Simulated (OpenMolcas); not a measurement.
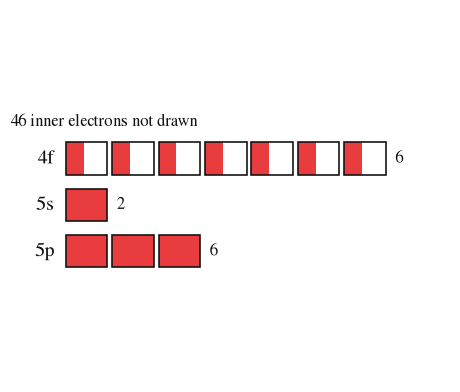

Fig. 1: The outer shells of the leading configuration of the lowest level: a box for each of the 2l + 1 orbitals, shaded by the share of the shell that is filled, with the electron count at the right.

# Multiconfigurational calculation for Sm²⁺ (part 1 of 2)

System: Sm²⁺, among 4 point charges of −1 e at 2.39 Å, tetrahedron (Td), whose field is part of the energies.
Method: state-averaged CASSCF, active space 6 electrons in the shell 4f, basis ANO-RCC-VDZP, DKH2 scalar Hamiltonian, spin-orbit coupling by RASSI with atomic mean-field integrals (OpenMolcas).

## Log (extracts)
```
--- SEWARD ---
Basis set label: SM.ANO-RCC...7S6P4D2F1G.

      Electronic valence basis set:
      ------------------
      Associated Effective Charge  62.000000 au
      Associated Actual Charge     62.000000 au
      Nuclear Model: Point charge

      Shell  nPrim  nBasis  Cartesian Spherical Contaminant
         s      25       7        X
         p      22       6        X
         d      15       4                 X
         f      11       2                 X
         g       4       1                 X
                  Relativistic Douglas-Kroll-Hess integrals:
                    - DKH order of Hamiltonian: 2
                    - DKH order of Properties : 0
                  Atomic mean-field integrals
--- RASSCF ---
Wave function specifications:
      -----------------------------

      Number of closed shell electrons          54
      Number of electrons in active shells       6
      Max number of holes in RAS1 space          0
      Max nr of electrons in RAS3 space          0
      Number of inactive orbitals               27
      Number of active orbitals                  7
      Number of secondary orbitals              34
      Spin quantum number                      3.0
      State symmetry                             1
Orbital specifications:
      -----------------------

      Symmetry species                           1
                                                 a
      Frozen orbitals                            0
      Inactive orbitals                         27
      Active orbitals                            7
      RAS1 orbitals                              0
      RAS2 orbitals                              7
      RAS3 orbitals                              0
      Secondary orbitals                        34
      Deleted orbitals                           0
      Number of basis functions                 68
      Number of CSFs                             7
      Number of root(s) required                 7
      Iter CI   SX   CI       RASSCF       Energy    max ROT     max BLB   max BLB  Level Ln srch  Step   QN
          iter iter root      energy       change     param      element    value   shift minimum  type update
 Nr of preliminary CI iterations:   1
      Total energies have been shifted. Add               -10000.00 au
        1   1    8    0  -419.64412721    0.00E+00  -2.32E-02   21  50 1  5.47E-02*  0.71   0.00    SX    NO
        2   1    8    0  -419.65143527   -7.31E-03* -1.21E-02   18  42 1  3.52E-02*  0.61   0.00    SX    NO
        3   1    8    0  -419.65347167   -2.04E-03* -7.55E-03   21  50 1  1.84E-02*  0.67   0.00    SX    NO
        4   1    7    0  -419.65417929   -7.08E-04* -4.24E-03   16  40 1  1.15E-02*  0.63   0.00    SX    NO
        5   1    7    0  -419.65442058   -2.41E-04*  1.95E-03   18  42 1 -6.45E-03*  0.65   0.70    QN   YES
        6   1    7    0  -419.65453175   -1.11E-04*  2.63E-03   26  46 1  2.11E-03*  0.65   1.30    QN   YES
        7   1    6    0  -419.65455662   -2.49E-05*  1.35E-03   25  44 1  6.24E-04*  0.64   1.52    LS   YES
        8   1    6    0  -419.65455988   -3.26E-06* -8.79E-04   20  49 1 -1.11E-03*  0.64   1.01    QN   YES
        9   1    6    0  -419.65456379   -3.91E-06* -5.11E-04   26  41 1 -3.37E-04*  0.64   1.58    LS   YES
       10   1    6    0  -419.65456440   -6.12E-07*  2.53E-04   26  46 1 -3.70E-04*  0.64   1.00    QN   YES
       11   1    6    0  -419.65456480   -3.95E-07*  3.50E-04   26  46 1 -2.14E-04*  0.64   2.38    LS   YES
       12   1    5    0  -419.65456500   -2.00E-07* -3.35E-05   27  39 1  5.29E-05   0.64   1.00    QN   YES
       13   1    5    0  -419.65456501   -8.86E-09  -3.51E-05   27  39 1  2.61E-05   0.64   1.84    QN   YES
      Convergence after 13 iterations
       14   1    5    0  -419.65456501   -2.45E-09  -3.51E-05   27  48 1 -2.43E-06   0.64   1.84    QN   YES
      Natural orbitals and occupation numbers for root  1
      sym 1:   1.000000  -0.000000   1.000000   1.000000   1.000000   1.000000   1.000000
      Natural orbitals and occupation numbers for root  2
      sym 1:   1.000000   1.000000   1.000000   1.000000   1.000000   1.000000   0.000000
      Natural orbitals and occupation numbers for root  3
      sym 1:   1.000000   1.000000   0.000000   1.000000   1.000000   1.000000   1.000000
::    RASSCF root number  1 Total energy: -10419.65554744
::    RASSCF root number  2 Total energy: -10419.65464120
::    RASSCF root number  3 Total energy: -10419.65464120
::    RASSCF root number  4 Total energy: -10419.65464120
::    RASSCF root number  5 Total energy: -10419.65416134
::    RASSCF root number  6 Total energy: -10419.65416134
::    RASSCF root number  7 Total energy: -10419.65416134
--- RASSCF ---
Wave function specifications:
      -----------------------------

      Number of closed shell electrons          54
      Number of electrons in active shells       6
      Max number of holes in RAS1 space          0
      Max nr of electrons in RAS3 space          0
      Number of inactive orbitals               27
      Number of active orbitals                  7
      Number of secondary orbitals              34
      Spin quantum number                      2.0
      State symmetry                             1
Orbital specifications:
      -----------------------

      Symmetry species                           1
                                                 a
      Frozen orbitals                            0
      Inactive orbitals                         27
      Active orbitals                            7
      RAS1 orbitals                              0
      RAS2 orbitals                              7
      RAS3 orbitals                              0
      Secondary orbitals                        34
      Deleted orbitals                           0
      Number of basis functions                 68
      Number of CSFs                           140
      Number of root(s) required               140
      Iter CI   SX   CI       RASSCF       Energy    max ROT     max BLB   max BLB  Level Ln srch  Step   QN
          iter iter root      energy       change     param      element    value   shift minimum  type update
 Nr of preliminary CI iterations:   1
        1   1    0    0-10419.45454418    0.00E+00   0.00E+00   31  56 1 -1.79E-02*  0.00   0.00    SX    NO
      Natural orbitals and occupation numbers for root  1
      sym 1:   0.909791   0.811928   0.780561   0.916982   0.926070   0.779778   0.874890
      Natural orbitals and occupation numbers for root  2
      sym 1:   0.951203   0.811928   0.817160   0.951483   0.837441   0.810472   0.820313
      Natural orbitals and occupation numbers for root  3
      sym 1:   0.807968   0.950121   0.948884   0.823470   0.837807   0.828163   0.803587
::    RASSCF root number  1 Total energy: -10419.55605672
::    RASSCF root number  2 Total energy: -10419.55605672
::    RASSCF root number  3 Total energy: -10419.55586880
::    RASSCF root number  4 Total energy: -10419.55586880
::    RASSCF root number  5 Total energy: -10419.55586880
::    RASSCF root number  6 Total energy: -10419.54212973
::    RASSCF root number  7 Total energy: -10419.54209881
::    RASSCF root number  8 Total energy: -10419.54209881
::    RASSCF root number  9 Total energy: -10419.54209881
::    RASSCF root number 10 Total energy: -10419.54208120
::    RASSCF root number 11 Total energy: -10419.54208120
::    RASSCF root number 12 Total energy: -10419.54142263
::    RASSCF root number 13 Total energy: -10419.54142263
::    RASSCF root number 14 Total energy: -10419.54142263
::    RASSCF root number 15 Total energy: -10419.54122196
::    RASSCF root number 16 Total energy: -10419.54122196
::    RASSCF root number 17 Total energy: -10419.54122196
::    RASSCF root number 18 Total energy: -10419.54100797
::    RASSCF root number 19 Total energy: -10419.54100797
::    RASSCF root number 20 Total energy: -10419.54094913
::    RASSCF root number 21 Total energy: -10419.54094913
::    RASSCF root number 22 Total energy: -10419.54094913
::    RASSCF root number 23 Total energy: -10419.53667585
::    RASSCF root number 24 Total energy: -10419.53667585
::    RASSCF root number 25 Total energy: -10419.53667585
::    RASSCF root number 26 Total energy: -10419.53631531
::    RASSCF root number 27 Total energy: -10419.53631531
::    RASSCF root number 28 Total energy: -10419.53622603
::    RASSCF root number 29 Total energy: -10419.53622603
::    RASSCF root number 30 Total energy: -10419.53622603
--- RASSCF ---
Wave function specifications:
      -----------------------------

      Number of closed shell electrons          54
      Number of electrons in active shells       6
      Max number of holes in RAS1 space          0
      Max nr of electrons in RAS3 space          0
      Number of inactive orbitals               27
      Number of active orbitals                  7
      Number of secondary orbitals              34
      Spin quantum number                      1.0
      State symmetry                             1
Orbital specifications:
      -----------------------

      Symmetry species                           1
                                                 a
      Frozen orbitals                            0
      Inactive orbitals                         27
      Active orbitals                            7
      RAS1 orbitals                              0
      RAS2 orbitals                              7
      RAS3 orbitals                              0
      Secondary orbitals                        34
      Deleted orbitals                           0
      Number of basis functions                 68
      Number of CSFs                           588
      Number of root(s) required               162
      Iter CI   SX   CI       RASSCF       Energy    max ROT     max BLB   max BLB  Level Ln srch  Step   QN
          iter iter root      energy       change     param      element    value   shift minimum  type update
 Nr of preliminary CI iterations:   1
        1   1    0    0-10419.44820402    0.00E+00   0.00E+00   31  56 1 -1.91E-02*  0.00   0.00    SX    NO
      Natural orbitals and occupation numbers for root  1
      sym 1:   0.867410   0.848453   0.850533   0.859499   0.865732   0.856008   0.852365
      Natural orbitals and occupation numbers for root  2
      sym 1:   0.857102   0.849113   0.854929   0.867615   0.867902   0.851922   0.851418
      Natural orbitals and occupation numbers for root  3
      sym 1:   0.867550   0.848530   0.850338   0.865691   0.859663   0.855363   0.852864
::    RASSCF root number  1 Total energy: -10419.47257273
::    RASSCF root number  2 Total energy: -10419.47257273
::    RASSCF root number  3 Total energy: -10419.47257273
::    RASSCF root number  4 Total energy: -10419.46751463
::    RASSCF root number  5 Total energy: -10419.46751463
::    RASSCF root number  6 Total energy: -10419.46751463
::    RASSCF root number  7 Total energy: -10419.46750729
::    RASSCF root number  8 Total energy: -10419.46750729
::    RASSCF root number  9 Total energy: -10419.46747562
::    RASSCF root number 10 Total energy: -10419.46747562
::    RASSCF root number 11 Total energy: -10419.46747562
::    RASSCF root number 12 Total energy: -10419.46745293
::    RASSCF root number 13 Total energy: -10419.46745293
::    RASSCF root number 14 Total energy: -10419.46745293
::    RASSCF root number 15 Total energy: -10419.46735646
::    RASSCF root number 16 Total energy: -10419.46735646
::    RASSCF root number 17 Total energy: -10419.46735383
::    RASSCF root number 18 Total energy: -10419.46735383
::    RASSCF root number 19 Total energy: -10419.46735383
::    RASSCF root number 20 Total energy: -10419.46734908
::    RASSCF root number 21 Total energy: -10419.46719636
::    RASSCF root number 22 Total energy: -10419.46719636
::    RASSCF root number 23 Total energy: -10419.46719636
::    RASSCF root number 24 Total energy: -10419.46719579
::    RASSCF root number 25 Total energy: -10419.46719579
::    RASSCF root number 26 Total energy: -10419.46719579
::    RASSCF root number 27 Total energy: -10419.46381345
::    RASSCF root number 28 Total energy: -10419.46381345
::    RASSCF root number 29 Total energy: -10419.46381345
::    RASSCF root number 30 Total energy: -10419.46381273
--- RASSCF ---
Wave function specifications:
      -----------------------------

      Number of closed shell electrons          54
      Number of electrons in active shells       6
      Max number of holes in RAS1 space          0
      Max nr of electrons in RAS3 space          0
      Number of inactive orbitals               27
      Number of active orbitals                  7
      Number of secondary orbitals              34
      Spin quantum number                      0.0
      State symmetry                             1
Orbital specifications:
      -----------------------

      Symmetry species                           1
                                                 a
      Frozen orbitals                            0
      Inactive orbitals                         27
      Active orbitals                            7
      RAS1 orbitals                              0
      RAS2 orbitals                              7
      RAS3 orbitals                              0
      Secondary orbitals                        34
      Deleted orbitals                           0
      Number of basis functions                 68
      Number of CSFs                           490
      Number of root(s) required               162
      Iter CI   SX   CI       RASSCF       Energy    max ROT     max BLB   max BLB  Level Ln srch  Step   QN
          iter iter root      energy       change     param      element    value   shift minimum  type update
 Nr of preliminary CI iterations:   1
        1   1    0    0-10419.40109546    0.00E+00   0.00E+00   31  56 1 -2.34E-02*  0.00   0.00    SX    NO
      Natural orbitals and occupation numbers for root  1
      sym 1:   0.861611   0.849417   0.855250   0.861611   0.861611   0.855250   0.855250
      Natural orbitals and occupation numbers for root  2
      sym 1:   0.919872   0.494488   0.915299   0.919872   0.919872   0.915299   0.915299
      Natural orbitals and occupation numbers for root  3
      sym 1:   1.073220   0.259919   0.894241   0.776765   1.128346   0.837060   1.030449
::    RASSCF root number  1 Total energy: -10419.43486241
::    RASSCF root number  2 Total energy: -10419.43109507
::    RASSCF root number  3 Total energy: -10419.43107519
::    RASSCF root number  4 Total energy: -10419.43107519
::    RASSCF root number  5 Total energy: -10419.43107519
::    RASSCF root number  6 Total energy: -10419.43104940
::    RASSCF root number  7 Total energy: -10419.43104940
::    RASSCF root number  8 Total energy: -10419.43104940
::    RASSCF root number  9 Total energy: -10419.43100298
::    RASSCF root number 10 Total energy: -10419.43088089
::    RASSCF root number 11 Total energy: -10419.43088089
::    RASSCF root number 12 Total energy: -10419.43088089
::    RASSCF root number 13 Total energy: -10419.43085712
::    RASSCF root number 14 Total energy: -10419.43085712
::    RASSCF root number 15 Total energy: -10419.43067245
::    RASSCF root number 16 Total energy: -10419.43067245
::    RASSCF root number 17 Total energy: -10419.43067245
::    RASSCF root number 18 Total energy: -10419.43064517
::    RASSCF root number 19 Total energy: -10419.43064517
::    RASSCF root number 20 Total energy: -10419.43064517
::    RASSCF root number 21 Total energy: -10419.43027397
::    RASSCF root number 22 Total energy: -10419.43027397
::    RASSCF root number 23 Total energy: -10419.43027247
::    RASSCF root number 24 Total energy: -10419.43027247
::    RASSCF root number 25 Total energy: -10419.43027247
::    RASSCF root number 26 Total energy: -10419.43026955
::    RASSCF root number 27 Total energy: -10419.42572913
::    RASSCF root number 28 Total energy: -10419.42572913
::    RASSCF root number 29 Total energy: -10419.42572726
::    RASSCF root number 30 Total energy: -10419.42572726
```

(Continued in part 2.) Outcome of the run: converged.

Cost: the OpenMolcas run behind this took 93 s on one thread of Arm Neoverse V2. Launch command: `OMP_NUM_THREADS=1 MOLCAS_MEM=2252 MOLCAS_PROJECT=a pymolcas a.inp > a.log`. The host was shared with other jobs, which can slow a run.
